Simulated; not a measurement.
# K: vibrational heat capacity

K, cubic, space group Fm3̄m (No. 225), a = 6.575 Å. The phonons behind the curve were computed with PBEsol from force constants that density-functional perturbation theory gave on 4 × 4 × 4 wavevectors (a plane-wave cutoff of 420 eV and 12 × 12 × 12 k-points), at the computed lattice constants.

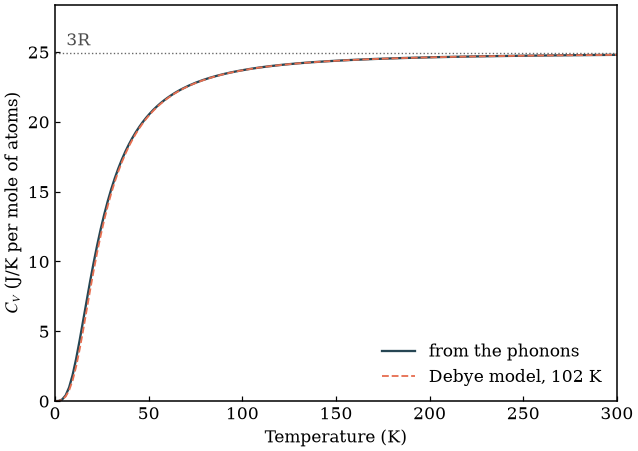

At 300 K the heat capacity is 24.8 J/K per mole of atoms, 99 % of the classical 3R = 24.9. It passes half of the classical value at 25 K. The highest phonon frequency is 81 cm⁻¹, which corresponds to 117 K: far below that temperature the stiffest modes are hardly excited. The dashed line is a Debye model with 102 K, taken from the second moment of the spectrum. It departs most near 15 K, where it is 0.7 J/K lower than the sum over the computed modes. All of this is harmonic, at constant volume.

This is not the usual form of K, which has the space group Im3̄m.

Cost of the run (DFPT phonons, PBEsol, K, 1 atom, k-mesh 12×12×12, cutoff 420 eV, q-mesh 4×4×4): 2.5 min of wall time on 4 threads of Intel Xeon 6975P-C (Granite Rapids), shared host.
